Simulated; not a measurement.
# Monolayer MgAl2S4: surface electronic structure, part 3 of 3

How far below the vacuum do the levels of monolayer MgAl2S4 lie, and where along the normal do they sit?

DFT, PBEsol, plane-wave PAW, default files, scalar-relativistic.

So far. Step 3 (Bands by layer): The largest force component on a free atom is 0.069 eV/Å. The relaxation held a dispersion term that this run leaves out, so the two needn't agree; the term doesn't enter the levels.

## Step 4: Density and potential on the grid

The density, the localisation function and the potential are written on the grid, to look at the bonding.

input.yaml

```yaml
crystal:
  lattice:
    - [3.6420790153, 0.0, 0.0]
    - [-1.8210395076, 3.1541329498, 0.0]
    - [0.0, 0.0, 24.0383722454]
  atoms:
    - { symbol: S, position: [0.6666666667, 0.3333333333, 0.6871637235] }
    - { symbol: Al, position: [0.3333333333, 0.6666666667, 0.6462194163] }
    - { symbol: S, position: [0.3333333333, 0.6666666667, 0.5566602146] }
    - { symbol: Mg, position: [0.6666666667, 0.3333333333, 0.5] }
    - { symbol: S, position: [0.0, 0.0, 0.4433397854] }
    - { symbol: Al, position: [0.0, 0.0, 0.3537805837] }
    - { symbol: S, position: [0.6666666667, 0.3333333333, 0.3128362765] }
kpoints:
  mp_grid: { grid: [12, 12, 1] }
scf:
  occupations: { method: fermi_dirac, width: 0.02 }
  n_extra_bands: 8
hamiltonian:
  xc: pbesol
  pseudopotentials: { kind: paw }
output:
  forces: true
  write_density: true
  write_potential: true
  elf: true
  volumetric_format: npy
```

The run is started by

```
$ dft run input.yaml --threads 2 --pin off --max-ram 4096MiB --backend cpu --events-out ev --progress --plain --runs-dir out
```

Numbers of over 12 decimals in the logs are rounded to 6 here.

Log:

```text
[...]
Crystal: 7 atoms, lattice volume = 276.143 Å³
Basis set: ecut = 420 eV, 5313 PW (Γ), exchange–correlation on 50×50×324 points (8 copies of the dense FFT grid, shifted against one another)
Bands: 28, of which v1, the nominal top of the filled ones, is band 20 counted from 1 (19 counted from 0)
Symmetry: 12 space group operations
[...]
k-points: 19 of 144
[...]
SCF iter   1: F=—  HF=-6508.907551 eV  |F-HF|=—  |Δ(HF+E_count)|=         —  Δρ=2.83e-3  dr2=3.56e-2  ethr=1.77e-3  ⟨swp⟩=10.8  Hψ=3496  notcnv=0  defer=5
[...]
SCF iter   8: F=-6508.898364 eV  HF=-6508.898364 eV  |F-HF|=1.02e-8  |Δ(HF+E_count)|=   6.52e-7  Δρ=1.80e-6  dr2=7.67e-9  ethr=2.50e-10  ⟨swp⟩=18.7  Hψ=4698  notcnv=0
SCF 1 converged in 8 iterations: F = -6508.898364 eV  dr2 = 7.67e-9
[...]
SCF converged after 8 iterations
Free energy (F): -6508.898364 eV
[...]
Internal energy: -6508.898364 eV  (E = F + TS)
E sigma→0 (E₀):  -6508.898364 eV
Fermi energy:    1.082058 eV
[...]
--- Forces (eV/Å), atoms counted from 1 ---
  atom   1  S     -0.00000000     0.00000000     0.06936401
  atom   2  Al     0.00000000    -0.00000000     0.05550297
  atom   3  S     -0.00000000    -0.00000000     0.02780008
  atom   4  Mg    -0.00000000     0.00000000     0.00000000
  atom   5  S      0.00000000     0.00000000    -0.02780008
  atom   6  Al    -0.00000000     0.00000000    -0.05550297
  atom   7  S      0.00000000    -0.00000000    -0.06936401
  max |Σ_I F_I| component: 2.31e-17 eV/Å
--- Band table (eV; the first three rows and the last of 19) ---
  k-point 0: bands = [... 16 lower, -0.3559, -0.3559, 0.0932, 0.0932, 2.3710, 2.6138, 4.4937, 4.7974, ... 4 higher]
  k-point 1: bands = [... 16 lower, -0.6726, -0.4391, -0.1874, 0.0661, 2.7538, 2.9789, 4.5888, 4.6177, ... 4 higher]
  k-point 2: bands = [... 16 lower, -1.3395, -0.7884, -0.6414, -0.0248, 3.2330, 3.3965, 4.3383, 4.5835, ... 4 higher]
  k-point 18: bands = [... 16 lower, -2.2928, -1.9069, -1.9069, -1.5865, 3.4906, 3.4906, 4.6838, 4.6838, ... 4 higher]
```

The job ended after 4.8 s (2 threads of Arm Neoverse V2, shared host; peak memory 0.53 GiB).

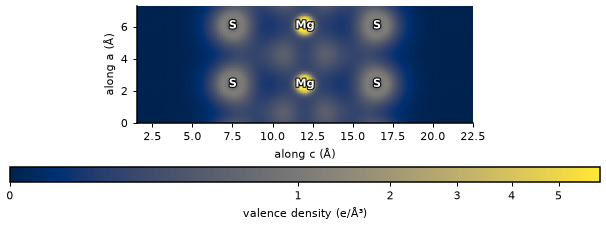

Valence density in the ca plane at fractional y = 0.333, with atoms of S and Mg within 0.2 Å of it. It is the smooth field of the valence electrons, not physical close to the nuclei. The colour scale is stretched toward low values. The far vacuum is left out of the map.

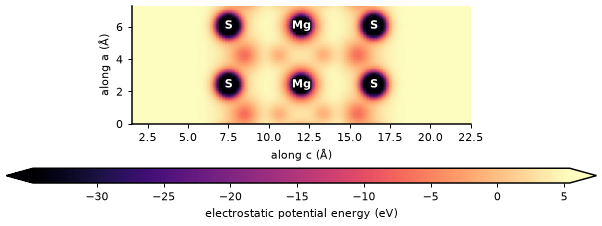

Electrostatic potential energy in the ca plane at fractional y = 0.333, with atoms of S and Mg within 0.2 Å of it. With pseudopotentials it is smooth inside the atoms' cores, unlike the true potential. The far vacuum is left out of the map.

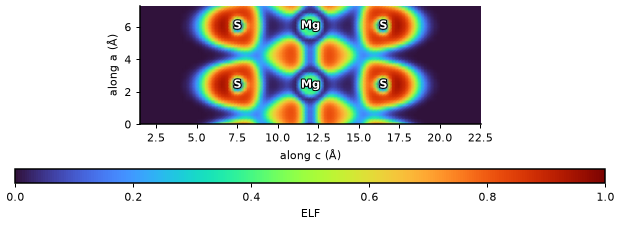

ELF in the ca plane at fractional y = 0.333, with atoms of S and Mg within 0.2 Å of it. It is the smooth field of the valence electrons, not physical close to the nuclei. The far vacuum is left out of the map.

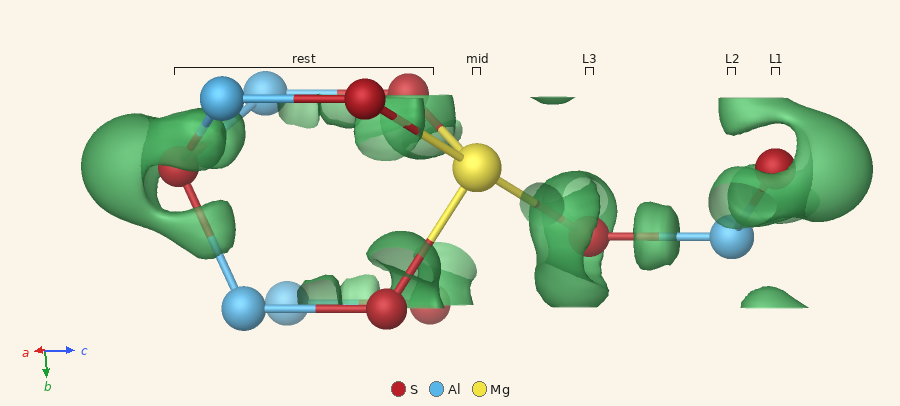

Surface of ELF = 0.85.

## Step 5: Maps in the surface zone

Analysers record intensity over the zone at fixed energy, so the same weights are taken on a square grid of wave vectors.

input.yaml, the sections that differ from step 4:

```yaml
output:
  forces: true
  write_potential: true
  volumetric_format: []
  eigenstates:
    kpoints:
      - [0.2980379, -0.2569359, 0.0]
      - [0.3857832, -0.3008086, 0.0]
      - [0.4735285, -0.3446812, 0.0]
      - [-0.4387263, -0.3885538, 0.0]
      - [-0.350981, -0.4324265, 0.0]
      - [-0.2632358, -0.4762991, 0.0]
      # [... 74 more points ...]
      - [-0.0877453, 0.0438726, 0.0]
      - [0.0, 0.0, 0.0]
    e_range: [-3.0, 1.5]
    unfold:
      supercell_matrix: [[1, 0, 0], [0, 1, 0], [0, 0, 1]]
      layers:
        axis: 3
        edges: [0.145601, 0.3974, 0.4573, 0.5427, 0.6026, 0.854399]
# crystal, kpoints, scf, hamiltonian: as in step 4
```

Log:

```text
[...]
Crystal: 7 atoms, lattice volume = 276.143 Å³
Basis set: ecut = 420 eV, 5313 PW (Γ), exchange–correlation on 50×50×324 points (8 copies of the dense FFT grid, shifted against one another)
Bands: 28, of which v1, the nominal top of the filled ones, is band 20 counted from 1 (19 counted from 0)
Symmetry: 12 space group operations
[...]
k-points: 19 of 144
[...]
SCF iter   1: F=—  HF=-6508.907551 eV  |F-HF|=—  |Δ(HF+E_count)|=         —  Δρ=2.83e-3  dr2=3.56e-2  ethr=1.77e-3  ⟨swp⟩=10.8  Hψ=3496  notcnv=0  defer=5
[...]
SCF iter   8: F=-6508.898364 eV  HF=-6508.898364 eV  |F-HF|=1.02e-8  |Δ(HF+E_count)|=   6.52e-7  Δρ=1.80e-6  dr2=7.67e-9  ethr=2.50e-10  ⟨swp⟩=18.7  Hψ=4698  notcnv=0
SCF 1 converged in 8 iterations: F = -6508.898364 eV  dr2 = 7.67e-9
[...]
SCF converged after 8 iterations
Free energy (F): -6508.898364 eV
[...]
Internal energy: -6508.898364 eV  (E = F + TS)
E sigma→0 (E₀):  -6508.898364 eV
Fermi energy:    1.082058 eV
[...]
--- Forces (eV/Å), atoms counted from 1 ---
  atom   1  S     -0.00000000     0.00000000     0.06936401
  atom   2  Al     0.00000000    -0.00000000     0.05550297
  atom   3  S     -0.00000000    -0.00000000     0.02780008
  atom   4  Mg    -0.00000000     0.00000000     0.00000000
  atom   5  S      0.00000000     0.00000000    -0.02780008
  atom   6  Al    -0.00000000     0.00000000    -0.05550297
  atom   7  S      0.00000000    -0.00000000    -0.06936401
  max |Σ_I F_I| component: 2.31e-17 eV/Å
--- Band table (eV; the first three rows and the last of 19) ---
  k-point 0: bands = [... 16 lower, -0.3559, -0.3559, 0.0932, 0.0932, 2.3710, 2.6138, 4.4937, 4.7974, ... 4 higher]
  k-point 1: bands = [... 16 lower, -0.6726, -0.4391, -0.1874, 0.0661, 2.7538, 2.9789, 4.5888, 4.6177, ... 4 higher]
  k-point 2: bands = [... 16 lower, -1.3395, -0.7884, -0.6414, -0.0248, 3.2330, 3.3965, 4.3383, 4.5835, ... 4 higher]
  k-point 18: bands = [... 16 lower, -2.2928, -1.9069, -1.9069, -1.5865, 3.4906, 3.4906, 4.6838, 4.6838, ... 4 higher]
```

The job ended after 17 s (2 threads; peak memory 0.62 GiB; 34 s of CPU time).

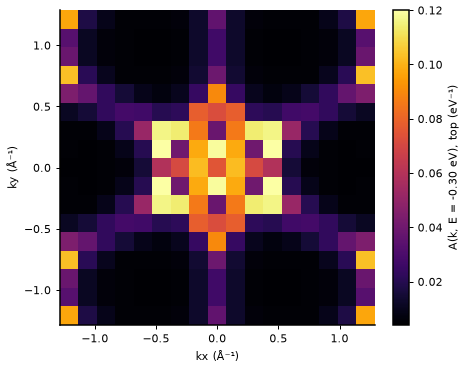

A(k, E = -0.30 eV), top over kx and ky. Zero: valence-band maximum; centre [0, 0, 0]; axes [1, 0, 0], [0, 1, 0].

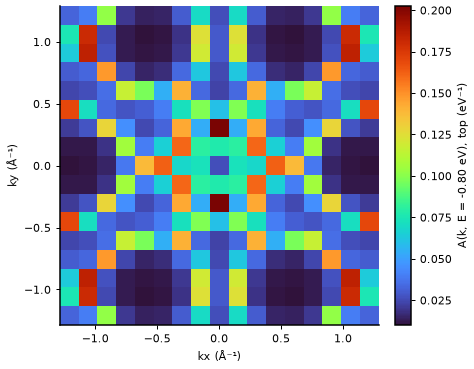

A(k, E = -0.80 eV), top over kx and ky. Zero: valence-band maximum; centre [0, 0, 0]; axes [1, 0, 0], [0, 1, 0].

Levels are drawn here with a half width of 0.1 eV, so heights of A(k,E) don't compare between steps with other widths.

In the map at -0.30 eV the intensity peaks 0.48 Å⁻¹ from the map's centre (the map runs past the first zone), and 24 % of the points pass 30 % of that peak; the grid step of 0.15 Å⁻¹ is coarse against sharp contours.

## Step 6: Results

- ionisation potential: 5.30 eV
- electron affinity (Kohn–Sham): 3.33 eV

In words: The valence top of monolayer MgAl2S4 lies 5.30 eV below the vacuum and the lowest empty level 3.33 eV. The gap on the path is indirect, from Γ to M. At 1486.7 eV the valence spectrum has its highest listed peaks within 13 eV at 2.3 eV (S 3p), 3.5 eV (S 3p), 3.9 eV (S 3p), 11.6 eV (S 3s) and 13.0 eV (S 3s). The shell named is the one with most of the intensity, cross sections included, not always the one with most states there. In the main run, from 1486.7 eV towards hard X-rays the S 3s share grows by 23 points, as its cross section falls more slowly with photon energy than those of the shells it gains on. The structure comes from a computed Materials Project entry, not from a measurement. The affinity uses the Kohn–Sham gap, which is too small, so the true affinity is lower and the true ionisation potential usually higher.

[Logs are printed without paths, hosts, clocks, repeated set-up lines and the standing remarks that a program may print on its own settings, such as how far it seeks lower states.]

[Hosts, paths, dates, database ids (printed as entryN), source tags and the programs' standing remarks are cut or masked in the printed files.]

[Maps of the electrostatic potential energy from the program leave out the sawtooth potential of an applied field or a dipole correction, so their vacuum need not be flat; work functions include it.]
